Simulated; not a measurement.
# InSb: a listed cell, distorted in several ways

How do energy, forces, pressure and gap of InSb change under swapped elements, distortions that keep the symmetry, other functionals? Each case is one self-consistent run.

Computed with an electronic-structure code (DFT PBE, scalar-relativistic, plane waves, PAW, unless a step's input says otherwise).

## Step 1: The structure to begin with

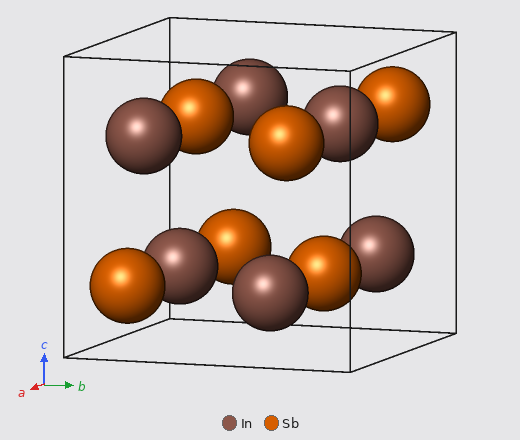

Start, viewed slightly off an axis; indium brown, antimony orange. The cell drawn here is the conventional one.

Structure file:

```xyz
4
Lattice="3.0633 -3.0814 0.0000 3.0633 3.0814 0.0000 0.0000 0.0000 6.1269" Properties=species:S:1:pos:R:3 pbc="T T T"
In    3.0633    1.3594    1.5317
In    3.0633   -1.3594    4.5952
Sb    3.0633   -1.7083    1.5317
Sb    3.0633    1.7083    4.5952
```

The structure comes from the Materials Project (structure only).

## Step 2: Another functional, on a distorted cell: r2SCAN

Against the listed cell: strain xx, yy, zz, yz, xz, xy = -0.8, +0.6, -1.1, +0.0, +0.0, +0.0 %; atoms moved by 0.06 Å root mean square, at most 0.08 Å.

Input file input.yaml:

```yaml
crystal:
  lattice:
    - [3.039236352, -3.0991525222, 0.0]
    - [3.039236352, 3.0991525222, 0.0]
    - [0.0, 0.0, 6.0620101925]
  atoms:
    - { symbol: In, position: [0.2851647044, 0.7148352956, 0.25] }
    - { symbol: In, position: [0.7148352956, 0.2851647044, 0.75] }
    - { symbol: Sb, position: [0.7646961571, 0.2353038429, 0.25] }
    - { symbol: Sb, position: [0.2353038429, 0.7646961571, 0.75] }
basis:
  ecutwfc: 500
kpoints:
  mp_grid: { grid: [10, 10, 8] }
hamiltonian:
  xc: r2scan
scf:
  occupations: { method: gaussian, width: 0.1 }
output:
  forces: true
  stress: true
  eigenvalues: true
```

Standard output:

```text
Warning: RAYON_NUM_THREADS=1 ignored (pool sized by the plan → 1); use --threads N
Engine: dft, aarch64-unknown-linux-gnu
Pseudopotentials: kind: paw
Pseudopotential: In, paw, valence charge 13, recommended cutoff 500 eV (meta_gga), In.paw
Pseudopotential: Sb, paw, valence charge 15, recommended cutoff 500 eV (meta_gga), Sb.paw
Functional definition: r2SCAN
  parameter k0 = 0.174
  parameter k1 = 0.065
  parameter a1 = 4.9479
  exchange = r2scan_x(k0 = k0, k1 = k1, a1 = a1)
  correlation = r2scan_c
Crystal: 4 atoms, lattice volume = 114.197 Å³
Basis set: ecut = 500 eV, 2899 PW (Γ), exchange–correlation on 128×128×180 points (64 copies of the dense FFT grid, shifted against one another)
Bands: 34, of which v1, the nominal top of the filled ones, is band 28 counted from 1 (27 counted from 0)
Symmetry: 8 space group operations
Space group: Cmcm (ITA 63), of the structure as read, at distance tolerance 4.9e-5 Å
k-points: 155 of 800
Non-local potential: In, projectors of the file, l = 0: 2, l = 1: 2, l = 2: 2, l = 3: 2
Non-local potential: Sb, projectors of the file, l = 0: 2, l = 1: 2, l = 2: 2, l = 3: 2
PAW form: soft (Blöchl's): semilocal exchange-correlation on the pseudo side does not see the compensation charge
PAW frozen core: In, regenerated for the run's functional (the file was generated under x = pbe(κ = 0.804, μ = 0.2195149727645171), c = pbe(β = 0.06672455060314922))
PAW frozen core: Sb, regenerated for the run's functional (the file was generated under x = pbe(κ = 0.804, μ = 0.2195149727645171), c = pbe(β = 0.06672455060314922))
PAW one-centre angular grid: In, 590 points (default); XC on 289 of its mesh's 2783 points in the sphere
PAW one-centre angular grid: Sb, 590 points (default); XC on 160 Gauss nodes
Initial density: superposition of atomic densities (neutral atoms: chi_scale 0, normalization atom), corrected by the library's trained network
Initial wavefunctions: pseudopotential atomic-orbital guess
Functional: x = r2scan, c = r2scan; τ floored in thin density (d = 2e-4 eV/Å³)
SCF iter   1: F=—  HF=-24222.036394 eV  |F-HF|=—  |Δ(HF+E_count)|=         —  Δρ=6.43e-3  dr2=2.41e-2  dr2_τ=5.73e-3  ethr=1.77e-3  ⟨swp⟩=6.8  Hψ=23971  notcnv=0
preconditioner: auto → Kerker (q_TF=auto, 2.423 Å⁻¹)  [metal: Δε(μ)=0.009 eV  Ē_g=13.964 eV  σ=0.100 eV  W_gap=0.05  n_scr=28 (ndim 8)  ℏωp=20.8 eV  f_vac=0.000  D(μ)=2.52/eV (n_scr^D=14)]
SCF iter   2: F=—  HF=-24222.061233 eV  |F-HF|=—  |Δ(HF+E_count)|=   2.48e-2  Δρ=3.16e-3  dr2=6.75e-3  dr2_τ=1.79e-4  ethr=4.30e-5  ⟨swp⟩=2.3  Hψ=9961  notcnv=0  defer=179
SCF iter   3: F=—  HF=-24222.061517 eV  |F-HF|=—  |Δ(HF+E_count)|=   2.84e-4  Δρ=7.46e-4  dr2=7.37e-4  dr2_τ=1.39e-5  ethr=1.20e-5  ⟨swp⟩=2.0  Hψ=7885  notcnv=0  defer=179
SCF iter   4: F=—  HF=-24222.061625 eV  |F-HF|=—  |Δ(HF+E_count)|=   1.08e-4  Δρ=1.80e-4  dr2=3.55e-5  dr2_τ=8.65e-7  ethr=1.32e-6  ⟨swp⟩=2.1  Hψ=6632  notcnv=0  defer=179
SCF iter   5: F=—  HF=-24222.061626 eV  |F-HF|=—  |Δ(HF+E_count)|=   7.82e-7  Δρ=4.16e-5  dr2=3.88e-6  dr2_τ=3.58e-8  ethr=6.33e-8  ⟨swp⟩=2.0  Hψ=9422  notcnv=0  defer=179
SCF iter   6: F=—  HF=-24222.061627 eV  |F-HF|=—  |Δ(HF+E_count)|=   5.39e-7  Δρ=1.31e-5  dr2=1.59e-7  dr2_τ=3.23e-9  ethr=6.93e-9  ⟨swp⟩=2.0  Hψ=7885  notcnv=0  defer=179
SCF iter   7: F=-24222.061627 eV  HF=-24222.061627 eV  |F-HF|=7.91e-9  |Δ(HF+E_count)|=   7.72e-8  Δρ=3.69e-6  dr2=2.48e-8  dr2_τ=1.21e-10  ethr=1.79e-10  ⟨swp⟩=9.5  Hψ=24932  notcnv=0
SCF 1 converged in 7 iterations: F = -24222.061627 eV  dr2 = 2.48e-8
SCF converged after 7 iterations
Free energy (F): -24222.061627 eV
Harris-Foulkes:  -24222.061627 eV  (|F-HF|=7.91e-9)
Internal energy: -24222.049051 eV  (E = F + TS)
E sigma→0 (E₀):  -24222.055339 eV
Entropy (-TS):   -0.012576 eV (-3.144 meV/atom)
Fermi energy:    9.399985 eV
--- Per-component energies (eV) ---
  E_band       = -434.828131
  E_kinetic    = 896.280330
  E_local      = -5435.270430  (includes V_loc(G=0)·N_el)
  E_nonlocal   = 1461.199453
  E_hartree    = 2335.115355
  E_xc         = -655.959207
  E_vxc        = -417.968474  (∫ρ·V_xc dr)
  E_paw        = -17571.774709  (= ΣΔE_a)
  E_vpaw       = -1637.896681  (= ΣTr[D̂ρ^β])
  E_aug_tail   = 0.000014  (compensation charges beyond the density's cutoff)
  E_vtau       = 28.591602  (kinetic-family band-sum trace: ∫τ·v_τ [+ j·A + Jᵃ·Aᵃ] dr)
  E_ewald      = -5254.583023
  E_core_change = 2.943166  (= ΣΔE_core)
  E_smearing   = -0.012576  (= −TS)
  E_closure    = 0.000000  (closes the sum)
  Σ components = -24222.061627   (vs F -24222.061627, Δ=0.00e0)
--- Forces (eV/Å), atoms counted from 1 ---
  atom   1  In     0.00000000     0.20256349     0.00000000
  atom   2  In     0.00000000    -0.20256349     0.00000000
  atom   3  Sb     0.00000000    -0.19850939     0.00000000
  atom   4  Sb     0.00000000     0.19850939     0.00000000
  max |Σ_I F_I| component: 0.00e0 eV/Å
--- Stress (GPa, compression-positive) ---
       -0.642590       0.000000       0.000000
        0.000000      -0.480093       0.000000
        0.000000       0.000000      -0.236940
  P = ⅓ Tr σ = -0.4532 GPa (-4.532 kbar)
--- Band table (eV; the first three rows and the last of 155) ---
  k-point 0: bands = ["-19.9724", "-19.9709", "-19.9638", "-19.9617", "-19.9548", "-19.9520", "-19.9502", "-19.9499", "-19.9476", "-19.9436", "-5.8146", "-5.6670", "-5.6590", "-5.6540", "-5.6456", "-5.6430", "-5.6355", "-5.6348", "-5.5928", "-5.5898", "-2.0744", "0.6699", "4.7562", "6.0778", "7.0258", "7.1215", "9.1838", "9.2826", "9.3966", "9.4266", "12.8952", "15.6861", "15.7851", "15.9247"]
  k-point 1: bands = ["-19.9722", "-19.9708", "-19.9637", "-19.9618", "-19.9545", "-19.9519", "-19.9500", "-19.9499", "-19.9478", "-19.9438", "-5.8078", "-5.6700", "-5.6601", "-5.6539", "-5.6487", "-5.6385", "-5.6366", "-5.6328", "-5.5943", "-5.5914", "-2.0140", "0.4595", "4.8985", "6.3498", "7.0880", "7.1806", "8.3036", "9.0675", "9.2713", "10.5472", "12.9472", "15.1542", "15.5128", "15.5365"]
  k-point 2: bands = ["-19.9717", "-19.9706", "-19.9634", "-19.9620", "-19.9538", "-19.9516", "-19.9503", "-19.9492", "-19.9485", "-19.9445", "-5.7887", "-5.6822", "-5.6602", "-5.6533", "-5.6519", "-5.6395", "-5.6314", "-5.6276", "-5.5986", "-5.5961", "-1.8322", "-0.0312", "5.1971", "7.1529", "7.2610", "7.2707", "7.5130", "8.7611", "8.9443", "11.7259", "13.1078", "13.6419", "14.8835", "15.5402"]
  k-point 154: bands = ["-19.9700", "-19.9700", "-19.9631", "-19.9631", "-19.9521", "-19.9521", "-19.9478", "-19.9478", "-19.9437", "-19.9437", "-5.7690", "-5.7690", "-5.6811", "-5.6811", "-5.6255", "-5.6255", "-5.6251", "-5.6251", "-5.5919", "-5.5919", "0.7021", "0.7021", "4.2568", "4.2568", "5.7172", "5.7172", "5.7235", "5.7235", "11.6013", "11.6013", "13.1194", "13.1194", "16.1751", "16.1751"]
```

Wall time 72 s (1 thread of an Arm CPU, shared host); peak memory 0.88 GiB.

## Step 3: Substitution of an element, cell strained: Sb → As, first probe

What differs from the listed cell: As takes all sites of Sb, and lengths are scaled by 0.957 as a first guess of the size; strain xx, yy, zz, yz, xz, xy = +2.6, +2.6, +2.6, +0.0, +0.0, +0.0 %.

Input file input.yaml:

```yaml
crystal:
  lattice:
    - [3.0095329986, -3.0272749462, 0.0]
    - [3.0095329986, 3.0272749462, 0.0]
    - [0.0, 0.0, 6.0193273272]
  atoms:
    - { symbol: In, position: [0.279411, 0.720589, 0.25] }
    - { symbol: In, position: [0.720589, 0.279411, 0.75] }
    - { symbol: As, position: [0.777205, 0.222795, 0.25] }
    - { symbol: As, position: [0.222795, 0.777205, 0.75] }
basis:
  ecutwfc: 420
kpoints:
  mp_grid: { grid: [4, 4, 4] }
hamiltonian:
  xc: pbe
scf:
  occupations: { method: gaussian, width: 0.1 }
output:
  forces: true
  stress: true
  eigenvalues: true
```

Standard output:

```text
[... 33 lines left out ...]
SCF 1 converged in 8 iterations: F = -20907.571500 eV  dr2 = 6.51e-9
SCF converged after 8 iterations
Free energy (F): -20907.571500 eV
Harris-Foulkes:  -20907.571500 eV  (|F-HF|=1.94e-9)
Internal energy: -20907.542878 eV  (E = F + TS)
E sigma→0 (E₀):  -20907.557189 eV
Entropy (-TS):   -0.028621 eV (-7.155 meV/atom)
Fermi energy:    7.940866 eV
--- Per-component energies (eV) ---
  E_band       = -613.787287
  E_kinetic    = 682.756574
  E_local      = -5977.514367  (includes V_loc(G=0)·N_el)
  E_nonlocal   = -607.901973
  E_hartree    = 2889.960388
  E_xc         = -585.190901
  E_vxc        = -351.756955  (∫ρ·V_xc dr)
  E_paw        = -11978.068275  (= ΣΔE_a)
  E_vpaw       = -139.289132  (= ΣTr[D̂ρ^β])
  E_aug_tail   = 0.000065  (compensation charges beyond the density's cutoff)
  E_ewald      = -5331.584389
  E_smearing   = -0.028621  (= −TS)
  E_closure    = 0.000000  (closes the sum)
  Σ components = -20907.571500   (vs F -20907.571500, Δ=0.00e0)
--- Forces (eV/Å), atoms counted from 1 ---
  atom   1  In    -0.00000000     0.14467301     0.00000000
  atom   2  In     0.00000000    -0.14467301    -0.00000000
  atom   3  As    -0.00000000    -0.11280401     0.00000000
  atom   4  As     0.00000000     0.11280401    -0.00000000
  max |Σ_I F_I| component: 4.16e-17 eV/Å
--- Stress (GPa, compression-positive) ---
       -5.469096       0.000000      -0.000000
        0.000000      -5.019846       0.000000
       -0.000000       0.000000      -6.976559
  P = ⅓ Tr σ = -5.8218 GPa (-58.218 kbar)
--- Band table (eV; the first three rows and the last of 21) ---
  k-point 0: bands = ["-27.1755", "-27.1752", "-27.1723", "-27.1721", "-27.1679", "-27.1673", "-27.1673", "-27.1671", "-27.1650", "-27.1641", "-6.4778", "-6.3601", "-6.3509", "-6.3399", "-6.3386", "-6.3379", "-6.3318", "-6.3302", "-6.2869", "-6.2841", "-3.3524", "-1.5324", "4.0029", "4.8598", "5.8132", "6.0723", "6.5898", "7.6716", "7.7901", "7.8653", "12.0133", "14.4019", "14.6594", "14.6792"]
  k-point 1: bands = ["-27.1755", "-27.1753", "-27.1723", "-27.1721", "-27.1678", "-27.1674", "-27.1672", "-27.1671", "-27.1648", "-27.1642", "-6.4517", "-6.3580", "-6.3545", "-6.3461", "-6.3435", "-6.3384", "-6.3258", "-6.3234", "-6.2931", "-6.2909", "-3.1663", "-1.9142", "3.8593", "5.2455", "6.1102", "6.2689", "6.2903", "7.3896", "7.4664", "9.2792", "12.2068", "12.3792", "13.8777", "13.9704"]
  k-point 2: bands = ["-27.1754", "-27.1754", "-27.1722", "-27.1722", "-27.1676", "-27.1676", "-27.1671", "-27.1671", "-27.1645", "-27.1645", "-6.3960", "-6.3960", "-6.3515", "-6.3515", "-6.3427", "-6.3427", "-6.3081", "-6.3081", "-6.3080", "-6.3080", "-2.6296", "-2.6296", "4.2779", "4.2779", "6.7878", "6.7878", "6.7970", "6.7970", "8.5002", "8.5002", "12.5398", "12.5398", "12.8280", "12.8280"]
  k-point 20: bands = ["-27.1756", "-27.1756", "-27.1714", "-27.1714", "-27.1677", "-27.1677", "-27.1669", "-27.1669", "-27.1646", "-27.1646", "-6.4537", "-6.4537", "-6.3455", "-6.3455", "-6.3202", "-6.3202", "-6.3183", "-6.3183", "-6.2926", "-6.2926", "-1.5179", "-1.5179", "3.5221", "3.5221", "4.7839", "4.7839", "4.8272", "4.8272", "9.5874", "9.5874", "11.6581", "11.6581", "14.4670", "14.4670"]
```

Wall time 4.7 s (1 thread of an Arm CPU, shared host); peak memory 0.38 GiB.

## Step 4: One element swapped, cell strained: Sb → As

input.yaml, as its differences from that of step 3:

```diff
@@ -13,3 +13,3 @@
 kpoints:
-  mp_grid: { grid: [4, 4, 4] }
+  mp_grid: { grid: [10, 10, 8] }
 hamiltonian:
@@ -22 +22,2 @@
   eigenvalues: true
+  populations: true
```

Standard output:

```text
Warning: RAYON_NUM_THREADS=1 ignored (pool sized by the plan → 1); use --threads N
[... 2 set-up lines as earlier in the session ...]
Pseudopotential: In, paw, valence charge 13, recommended cutoff 420 eV (normal), In.paw
Pseudopotential: As, paw, valence charge 15, recommended cutoff 420 eV (normal), As.paw
Functional definition: PBE
  parameter kappa = 0.804
  parameter beta = 0.06672455060314922
  exchange = pbe_x(kappa = kappa, mu = beta*pi^2/3)
  correlation = pbe_c(beta = beta)
Crystal: 4 atoms, lattice volume = 109.680 Å³
Basis set: ecut = 420 eV, 2157 PW (Γ), exchange–correlation on 60×60×90 points (8 copies of the dense FFT grid, shifted against one another)
Bands: 34, of which v1, the nominal top of the filled ones, is band 28 counted from 1 (27 counted from 0)
[... 1 set-up line as earlier in the session ...]
Space group: Cmcm (ITA 63), of the structure as read, at distance tolerance 4.8e-5 Å
k-points: 155 of 800
[... 1 set-up line as earlier in the session ...]
Non-local potential: As, projectors of the file, l = 0: 2, l = 1: 2, l = 2: 3, l = 3: 1
[... 1 set-up line as earlier in the session ...]
PAW one-centre angular grid: In, 590 points (default); XC on 64 Gauss nodes
PAW one-centre angular grid: As, 590 points (default); XC on 64 Gauss nodes
[... 2 set-up lines as earlier in the session ...]
Functional: x = pbe(κ = 0.804, μ = 0.2195149727645171), c = pbe(β = 0.06672455060314922)
SCF iter   1: F=—  HF=-20907.801527 eV  |F-HF|=—  |Δ(HF+E_count)|=         —  Δρ=2.05e-3  dr2=9.67e-3  ethr=1.77e-3  ⟨swp⟩=6.3  Hψ=20998  notcnv=0
preconditioner: auto → Kerker (q_TF=auto, 2.439 Å⁻¹)  [metal: Δε(μ)=0.013 eV  Ē_g=13.277 eV  σ=0.100 eV  W_gap=0.07  n_scr=28 (ndim 8)  ℏωp=21.3 eV  f_vac=0.004  D(μ)=3.18/eV (n_scr^D=20)]
SCF iter   2: F=—  HF=-20907.797307 eV  |F-HF|=—  |Δ(HF+E_count)|=   4.22e-3  Δρ=1.12e-3  dr2=2.90e-3  ethr=1.73e-5  ⟨swp⟩=2.0  Hψ=8133  notcnv=0
SCF iter   3: F=—  HF=-20907.796646 eV  |F-HF|=—  |Δ(HF+E_count)|=   6.61e-4  Δρ=3.96e-4  dr2=2.10e-4  ethr=5.18e-6  ⟨swp⟩=2.0  Hψ=6244  notcnv=0
SCF iter   4: F=—  HF=-20907.796589 eV  |F-HF|=—  |Δ(HF+E_count)|=   5.77e-5  Δρ=1.88e-4  dr2=3.10e-5  ethr=3.75e-7  ⟨swp⟩=2.0  Hψ=9340  notcnv=0
SCF iter   5: F=—  HF=-20907.796580 eV  |F-HF|=—  |Δ(HF+E_count)|=   8.69e-6  Δρ=8.30e-5  dr2=6.14e-6  ethr=5.54e-8  ⟨swp⟩=2.0  Hψ=9430  notcnv=0
SCF iter   6: F=—  HF=-20907.796582 eV  |F-HF|=—  |Δ(HF+E_count)|=   2.59e-6  Δρ=3.24e-5  dr2=1.10e-6  ethr=1.10e-8  ⟨swp⟩=2.0  Hψ=9427  notcnv=0
SCF iter   7: F=-20907.796582 eV  HF=-20907.796582 eV  |F-HF|=3.38e-8  |Δ(HF+E_count)|=   3.06e-8  Δρ=5.63e-6  dr2=6.22e-8  ethr=1.79e-10  ⟨swp⟩=6.4  Hψ=26812  notcnv=0
SCF 1 converged in 7 iterations: F = -20907.796582 eV  dr2 = 6.22e-8
SCF converged after 7 iterations
Free energy (F): -20907.796582 eV
Harris-Foulkes:  -20907.796582 eV  (|F-HF|=3.38e-8)
Internal energy: -20907.780419 eV  (E = F + TS)
E sigma→0 (E₀):  -20907.788501 eV
Entropy (-TS):   -0.016163 eV (-4.041 meV/atom)
Fermi energy:    7.868821 eV
--- Per-component energies (eV) ---
  E_band       = -615.196278
  E_kinetic    = 682.228512
  E_local      = -5976.045816  (includes V_loc(G=0)·N_el)
  E_nonlocal   = -607.991241
  E_hartree    = 2888.663933
  E_xc         = -585.169687
  E_vxc        = -351.717936  (∫ρ·V_xc dr)
  E_paw        = -11977.881796  (= ΣΔE_a)
  E_vpaw       = -139.005096  (= ΣTr[D̂ρ^β])
  E_aug_tail   = 0.000065  (compensation charges beyond the density's cutoff)
  E_ewald      = -5331.584389
  E_smearing   = -0.016163  (= −TS)
  E_closure    = 0.000000  (closes the sum)
  Σ components = -20907.796582   (vs F -20907.796582, Δ=0.00e0)
--- Forces (eV/Å), atoms counted from 1 ---
  atom   1  In    -0.00000000     0.03710190     0.00000000
  atom   2  In     0.00000000    -0.03710190    -0.00000000
  atom   3  As     0.00000000     0.14730153     0.00000000
  atom   4  As    -0.00000000    -0.14730153    -0.00000000
  max |Σ_I F_I| component: 2.78e-17 eV/Å
--- Stress (GPa, compression-positive) ---
       -6.242803       0.000000      -0.000000
        0.000000      -6.185793       0.000000
       -0.000000       0.000000      -6.205237
  P = ⅓ Tr σ = -6.2113 GPa (-62.113 kbar)
--- Band table (eV; the first three rows and the last of 155) ---
  k-point 0: bands = ["-27.2407", "-27.2406", "-27.2387", "-27.2386", "-27.2376", "-27.2369", "-27.2368", "-27.2367", "-27.2357", "-27.2351", "-6.4607", "-6.3309", "-6.3235", "-6.3187", "-6.3158", "-6.3107", "-6.3071", "-6.3034", "-6.2638", "-6.2620", "-3.3786", "-1.5660", "3.9817", "4.8635", "5.8022", "6.0627", "6.5759", "7.6573", "7.7690", "7.8283", "12.0129", "14.3886", "14.6562", "14.6833"]
  k-point 1: bands = ["-27.2407", "-27.2406", "-27.2387", "-27.2386", "-27.2376", "-27.2369", "-27.2368", "-27.2367", "-27.2357", "-27.2351", "-6.4536", "-6.3304", "-6.3251", "-6.3197", "-6.3147", "-6.3116", "-6.3053", "-6.3031", "-6.2653", "-6.2637", "-3.3322", "-1.6713", "3.8858", "5.2465", "5.7003", "6.1128", "6.3035", "7.5822", "7.6814", "8.3610", "12.0599", "13.7786", "14.1628", "14.4612"]
  k-point 2: bands = ["-27.2406", "-27.2406", "-27.2387", "-27.2386", "-27.2375", "-27.2369", "-27.2369", "-27.2368", "-27.2356", "-27.2352", "-6.4341", "-6.3342", "-6.3290", "-6.3192", "-6.3143", "-6.3128", "-6.3009", "-6.3001", "-6.2698", "-6.2687", "-3.1933", "-1.9458", "3.8445", "5.2321", "6.1045", "6.2590", "6.2716", "7.3766", "7.4468", "9.2481", "12.2056", "12.3760", "13.8740", "13.9609"]
  k-point 154: bands = ["-27.2406", "-27.2406", "-27.2386", "-27.2386", "-27.2373", "-27.2373", "-27.2361", "-27.2361", "-27.2355", "-27.2355", "-6.4272", "-6.4272", "-6.3262", "-6.3262", "-6.2972", "-6.2972", "-6.2967", "-6.2967", "-6.2632", "-6.2632", "-1.5548", "-1.5548", "3.5211", "3.5211", "4.7738", "4.7738", "4.8206", "4.8206", "9.5585", "9.5585", "11.6542", "11.6542", "14.4534", "14.4534"]
--- Löwdin populations: 4 sites ---
  site symbol       q [e]
     0     In     12.7932
     1     In     12.7932
     2     As     15.1743
     3     As     15.1743
  spilling = 0.001161 (of n_electrons = 56.000000)
```

It took 38 s on 1 thread of an Arm CPU, shared host; peak memory 0.61 GiB.

Per atom:

| atom | Löwdin electrons |
| --- | --- |
| In1 | 12.79 |
| In2 | 12.79 |
| As3 | 15.17 |
| As4 | 15.17 |

(Part 1 of 2 ends here.)
